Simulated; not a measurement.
# Relaxation around B on the Ge site in Ge₃N₄

B on the Ge site in Ge₃N₄, a crystal with space group P6₃/m: charge state +1, in a supercell of 56 atoms. The atoms were relaxed with PBEsol.

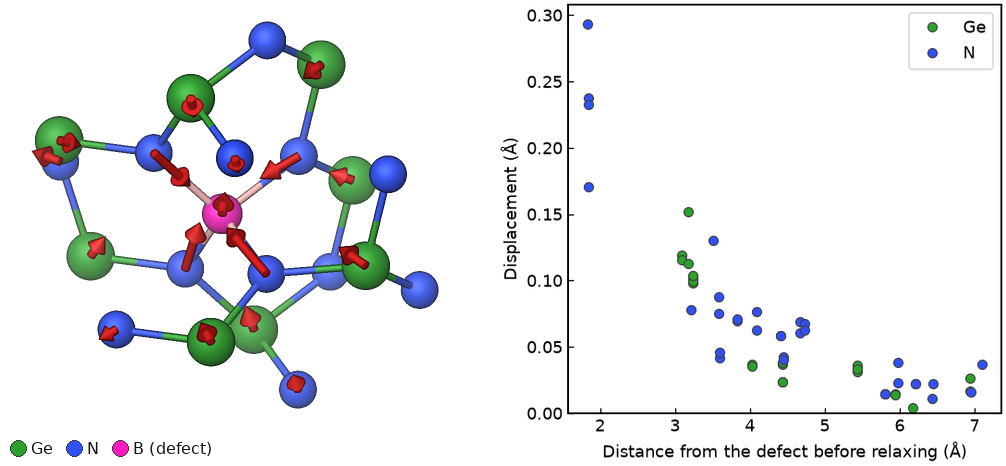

Left: the surroundings of the defect before relaxing, with arrows 5 times as long as the displacements. Right: how far each other atom moves.

The nearest neighbours of the B atom are four N. Their distance from it shrinks from 1.84 to 1.61 Å on average. B itself leaves the site's centre by 0.11 Å. The largest displacement of another atom is 0.29 Å; beyond 4.0 Å, half the shortest distance between a defect and its periodic image, no atom moves by more than 0.08 Å.

The run (relaxation of atoms, PBEsol, Ge23BN32, 56 atoms, charge +1, k-mesh 1×1×1, cutoff 420 eV) took 2.2 min on 4 threads of Arm Neoverse V1, shared host.
